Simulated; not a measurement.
# LiPd: phonon dispersion

LiPd (space group Pm3̄m, No. 221); a = 2.938 Å. The plot shows phonons computed with PBEsol by linear response on a 4 × 4 × 4 mesh of wavevectors (a plane-wave cutoff of 420 eV and 16 × 16 × 16 k-points), at the computed lattice constants. The density of states beside it is slightly smoothed.

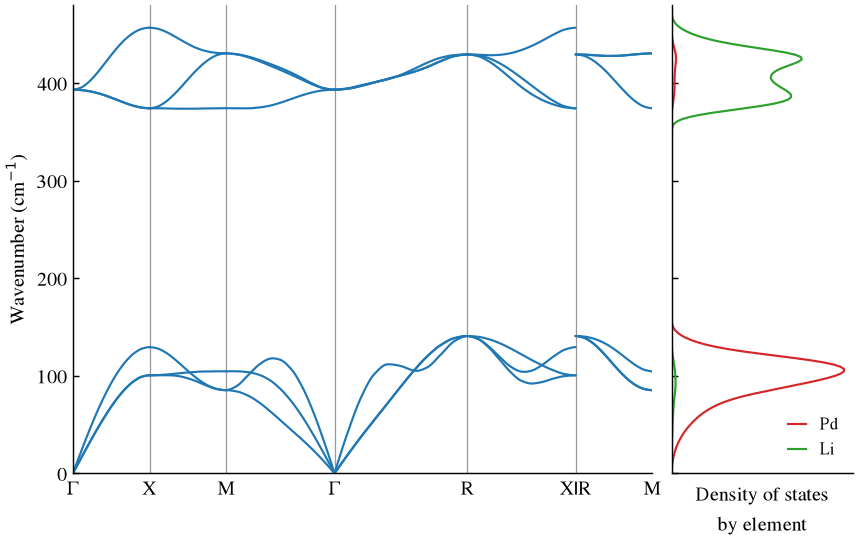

**Which of the acoustic branches coincide along a line from Γ?** Along Γ–X, for example, the two lowest branches coincide: they are the transverse acoustic pair, which reaches 100 cm⁻¹ at X.

**What is the highest frequency on the path, in cm⁻¹ and in meV?** 457 cm⁻¹, which is 56.6 meV.

**What is the widest gap in the spectrum on these lines?** It runs from 141 to 374 cm⁻¹, with three branches below it.

**How many atoms does the primitive cell hold, judging by the number of branches?** Two: there are 6 branches, three for each atom.

Pd has most of the kinetic energy under the gap (about 95 %), Li over it (about 95 %).

Measured cost: 4 min on 4 threads of Arm Neoverse V2, shared host (DFPT phonons, PBEsol, LiPd, 2 atoms, k-mesh 16×16×16, cutoff 420 eV, q-mesh 4×4×4).
